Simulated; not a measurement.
**Angle-resolved view of the (110) face of bcc Rb (4-atom slab)**

How far below the vacuum do the levels of the (110) face of bcc Rb (4-atom slab) lie, and where along the normal do they sit?

Main program and level: unnamed code; DFT, PBEsol, plane-wave PAW, default files, scalar-relativistic.

## Step 1: The structure

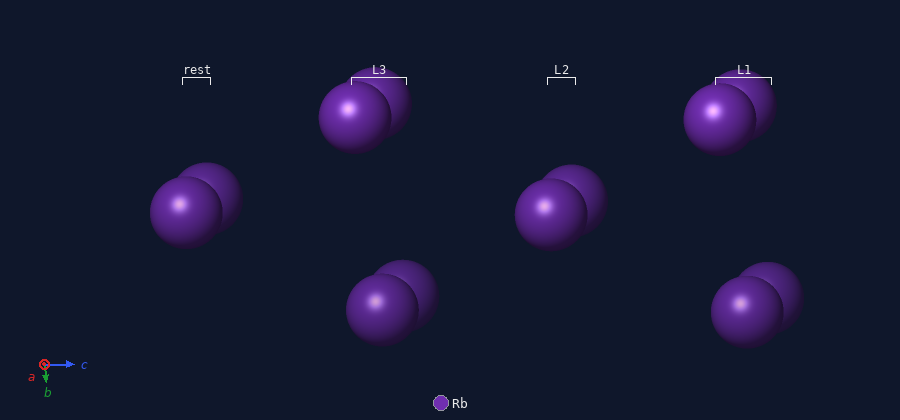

The cell as given, from the side, with the c axis across the page (rubidium purple). Some periodic images of atoms are drawn too.

The cell holds 4 atoms: 4 Rb. Cell: a = 4.854 Å, b = 7.927 Å, c = 27.890 Å, α = 90.0°, β = 90.0°, γ = 144.7°. It derives from Rb. How the cell was made: stoichiometric; both faces alike. Regions: L1, 1 atom (1 Rb); L2, 1 atom (1 Rb); L3, 1 atom (1 Rb); rest, 1 atom (1 Rb). Vacuum lies along c.

## Step 2: Relaxation

Levels and vacuum steps follow bond lengths, so the atoms are relaxed first. 2 atoms are held to stand for the bulk.

Input file input.yaml:

```yaml
crystal:
  lattice:
    - [4.8540723882, 0.0, 0.0]
    - [-6.4720965176, 4.5764633361, 0.0]
    - [0.0, 0.0, 27.8900005257]
  atoms:
    - { symbol: Rb, position: [0.0, 0.0, 0.713158844] }
    - { symbol: Rb, position: [0.0, 0.5, 0.571052948] }
    - { symbol: Rb, position: [0.0, 0.0, 0.428947052] }
    - { symbol: Rb, position: [0.0, 0.5, 0.286841156] }
kpoints:
  mp_grid: { grid: [10, 10, 1] }
scf:
  occupations: { method: fermi_dirac, width: 0.05 }
  n_extra_bands: 8
hamiltonian:
  xc: pbesol
  pseudopotentials: { kind: paw }
output:
  forces: true
  write_potential: true
  volumetric_format: []
relax:
  f_tol: 0.03
  max_steps: 45
  constraints: [{ sites: [1, 2] }]
```

Started as:

```
> dft run input.yaml --threads 4 --pin off --max-ram 10240MiB --backend cpu --events-out ev --progress --plain --runs-dir out
```

Numbers of over 12 decimals in the logs are rounded to 6 here.

Log:

```text
scf.n_extra_bands = 8 over 18 filled bands (N_el = 36.0): the run solves 26 bands
Engine: dft, x86_64-unknown-linux-gnu
Pseudopotentials: kind: paw
Pseudopotential: Rb, paw, valence charge 9, recommended cutoff 420 eV (normal), Rb.paw
Functional definition: PBEsol
  exchange = pbesol_x
  correlation = pbesol_c
Crystal: 4 atoms, lattice volume = 619.562 Å³
Basis set: ecut = 420 eV, 12101 PW (Γ), exchange–correlation on 72×108×384 points (8 copies of the dense FFT grid, shifted against one another)
Bands: 26, of which v1, the nominal top of the filled ones, is band 18 counted from 1 (17 counted from 0)
Symmetry: 8 space group operations
Space group: Cmme (ITA 67), of the structure as read, at distance tolerance 8.5e-5 Å
k-points: 31 of 100
Non-local potential: Rb, projectors of the file, l = 0: 3, l = 1: 2, l = 2: 2
PAW form: soft (Blöchl's): semilocal exchange-correlation on the pseudo side does not see the compensation charge
PAW frozen core: Rb, regenerated for the run's functional, and the local potential with it (the file was generated under x = pbe(κ = 0.804, μ = 0.219515), c = pbe(β = 0.066725))
PAW one-centre angular grid: Rb, 110 points (default); XC on 64 Gauss nodes
Initial density: superposition of atomic densities (neutral atoms: chi_scale 0, normalization atom), corrected by the library's trained network
Initial wavefunctions: pseudopotential atomic-orbital guess
Functional: x = pbesol(κ = 0.804, μ = 0.123457), c = pbesol(β = 0.046)
SCF iter   1: F=—  HF=-12867.726023 eV  |F-HF|=—  |Δ(HF+E_count)|=         —  Δρ=7.10e-4  dr2=8.84e-2  ethr=1.77e-3  ⟨swp⟩=11.5  Hψ=4968  notcnv=0  defer=4
preconditioner: auto → LDOS  [metal: Δε(μ)=0.036 eV  Ē_g=2.095 eV  σ=0.050 eV  W_gap=0.18  n_scr=60 (ndim 8)  ℏωp=3.0 eV  f_vac=0.391  D(μ)=3.96/eV (n_scr^D=8)  β→1.0]
SCF iter   2: F=—  HF=-12867.722105 eV  |F-HF|=—  |Δ(HF+E_count)|=   3.92e-3  Δρ=2.40e-4  dr2=1.88e-3  ethr=2.46e-4  ⟨swp⟩=3.1  Hψ=1295  notcnv=0  defer=6
SCF iter   3: F=—  HF=-12867.722409 eV  |F-HF|=—  |Δ(HF+E_count)|=   3.05e-4  Δρ=1.74e-4  dr2=4.16e-4  ethr=5.21e-6  ⟨swp⟩=2.3  Hψ=1281  notcnv=0  defer=6
SCF iter   4: F=—  HF=-12867.722354 eV  |F-HF|=—  |Δ(HF+E_count)|=   5.47e-5  Δρ=4.99e-5  dr2=5.65e-5  ethr=1.15e-6  ⟨swp⟩=2.1  Hψ=1179  notcnv=0  defer=6
iter 5 did not close the SCF: its close was put off for the readings that it lacked (scf_convergence_deferred on its scf_iter line)
SCF iter   5: F=-12867.722356 eV  HF=-12867.722356 eV  |F-HF|=4.92e-7  |Δ(HF+E_count)|=   1.22e-6  Δρ=9.99e-6  dr2=2.17e-6  ethr=1.57e-7  ⟨swp⟩=2.6  Hψ=1236  notcnv=0  defer=6
SCF iter   6: F=-12867.722356 eV  HF=-12867.722356 eV  |F-HF|=8.04e-8  |Δ(HF+E_count)|=   7.53e-7  Δρ=3.36e-6  dr2=2.26e-7  ethr=6.03e-9  ⟨swp⟩=8.7  Hψ=6110  notcnv=0
SCF 1 converged in 6 iterations: F = -12867.722356 eV  dr2 = 2.26e-7
  greatest PAW one-centre occupation: 0.975 electrons in one spin orbital (limit 2), on the Rb atom at site 3 (counted from 0), in its partial waves of l = 0
relax step   1: F+E_penalty+E_count = -12867.72235638 eV  Δ(F+E_penalty+E_count) = +0.000e0 eV  max|allowed force component| = 1.283e-2 eV/Å  Δτ_max = 0.0000 Å  (6 SCF iters, dr2 threshold 2.25e-5 eV, accepted)
Initial density: handed on by an earlier stage of this run
Initial wavefunctions: those handed on with the density
iter 1 solved again at ethr=6.24e-10 eV; its pass at ethr=3.10e-3 eV (dr2=2.25e-7 eV) is discarded
SCF iter   1: F=—  HF=-12867.722357 eV  |F-HF|=—  |Δ(HF+E_count)|=         —  Δρ=3.35e-6  dr2=2.26e-7  ethr=6.24e-10  ⟨swp⟩=1.0  Hψ=2362  notcnv=0  defer=5
preconditioner: auto → LDOS  [metal: Δε(μ)=0.035 eV  Ē_g=2.099 eV  σ=0.050 eV  W_gap=0.17  n_scr=60 (ndim 8)  ℏωp=3.0 eV  f_vac=0.392  D(μ)=3.97/eV (n_scr^D=8)  β→1.0]
SCF iter   2: F=-12867.722356 eV  HF=-12867.722356 eV  |F-HF|=4.15e-8  |Δ(HF+E_count)|=   8.74e-7  Δρ=2.31e-6  dr2=7.66e-8  ethr=2.78e-10  ⟨swp⟩=7.6  Hψ=5322  notcnv=0
SCF 2 converged in 2 iterations: F = -12867.722356 eV  dr2 = 7.66e-8
relax step   2: F+E_penalty+E_count = -12867.72235643 eV  Δ(F+E_penalty+E_count) = -4.995e-8 eV  max|allowed force component| = 1.280e-2 eV/Å  Δτ_max = 0.0000 Å  (2 SCF iters, accepted)
NSCF: frozen V_eff on 31 k-points
the band table was solved once a step of the walk had ended and its energy, with any forces and stress, was formed, with the checks that follow a solve (5190 applications of the Hamiltonian). They found nothing against the state; the energy, forces and stress were not computed again (output.eigenvalues in the input reference)
WARN: The output density's exchange-correlation potential varies sharply where the density is thin. Do not read a vacuum level from v_tot or v_xc, or from such a field of the output density. On a cell that repeats whose density bears no net charge and no dipole along the vacuum's axis use v_es (v_loc + v_h of the components); under efield.dipole_correction with no amplitude use v_es + v_field, which holds any externa [...]
SCF converged after 2 iterations
Free energy (F): -12867.722356 eV
Harris-Foulkes:  -12867.722356 eV  (|F-HF|=4.15e-8)
Internal energy: -12867.690149 eV  (E = F + TS)
E sigma→0 (E₀):  -12867.706253 eV
Entropy (-TS):   -0.032207 eV (-8.052 meV/atom)
Fermi energy:    0.223134 eV
--- Per-component energies (eV) ---
  E_band       = -538.615682
  E_kinetic    = 762.952284
  E_local      = -7698.506119  (includes V_loc(G=0)·N_el)
  E_nonlocal   = 700.575805
  E_hartree    = 3192.680170
  E_xc         = -510.566319
  E_vxc        = -536.488258  (∫ρ·V_xc dr)
  E_paw        = -10277.102493  (= ΣΔE_a)
  E_vpaw       = -152.515702  (= ΣTr[D̂ρ^β])
  E_aug_tail   = -0.000005  (compensation charges beyond the density's cutoff)
  E_ewald      = 961.781845
  E_core_change = 0.494683  (= ΣΔE_core)
  E_smearing   = -0.032207  (= −TS)
  E_closure    = 0.000000  (closes the sum)
  Σ components = -12867.722356   (vs F -12867.722356, Δ=0.00e0)
--- Forces (eV/Å), atoms counted from 1 ---
  atom   1  Rb     0.00000000    -0.00000000    -0.01279913
  atom   2  Rb    -0.00000000     0.00000000     0.00659312
  atom   3  Rb     0.00000000    -0.00000000    -0.00659312
  atom   4  Rb    -0.00000000     0.00000000     0.01279913
  max |Σ_I F_I| component: 3.23e-27 eV/Å
--- Band table (eV; the first three rows and the last of 31) ---
  k-point 0: bands = [... 14 lower, -12.6481, -12.6481, -1.6777, -1.3317, -0.7630, -0.0704, 0.9325, 1.3305, ... 4 higher]
  k-point 1: bands = [... 14 lower, -12.6519, -12.6511, -1.5872, -1.2436, -0.6770, 0.0154, 0.9743, 1.3914, ... 4 higher]
  k-point 2: bands = [... 14 lower, -12.6571, -12.6533, -1.3224, -0.9865, -0.4279, 0.2616, 1.0974, 1.5623, ... 4 higher]
  k-point 30: bands = [... 14 lower, -12.6944, -12.6623, 0.5790, 0.9260, 1.0533, 1.1460, 1.3335, 1.3423, ... 4 higher]
--- Relaxed structure (2 steps of the walk, 2 accepted, 0 SCFs on fresh bases) ---
  F+E_penalty+E_count = -12867.72235643 eV   max|allowed force component| = 1.280e-2 eV/Å
  atoms:
    - { symbol: Rb, position: [0.0, 0.0, 0.713158844] }
    - { symbol: Rb, position: [0.0, 0.5, 0.571052948] }
    - { symbol: Rb, position: [0.0, 0.0, 0.428947052] }
    - { symbol: Rb, position: [0.0, 0.5, 0.286841156] }
```

It took 8.1 s on 4 threads of Intel Xeon Platinum 8488C (Sapphire Rapids), shared host; peak memory 1.2 GiB; 31 s of CPU time.

No atom moved by 0.005 Å in the relaxation.

Numbers from this step:

```yaml
free_energy: -12867.7224 eV
energy_at_zero_smearing: -12867.7063 eV
smearing_term_ts: 0.03221 eV
fermi_energy: 0.2231 eV
symmetry_operations: 8
work_function_upper_face: 2.279 eV
work_function_lower_face: 2.279 eV
```

(Part 1 of 2 ends here.)

[Logs are printed without paths, hosts, clocks, repeated set-up lines and the standing remarks that a program may print on its own settings, such as how far it seeks lower states.]

[Hosts, paths, dates, database ids (printed as entryN), source tags and the programs' standing remarks are cut or masked in the printed files.]

[Maps of the electrostatic potential energy from the program leave out the sawtooth potential of an applied field or a dipole correction, so their vacuum need not be flat; work functions include it.]
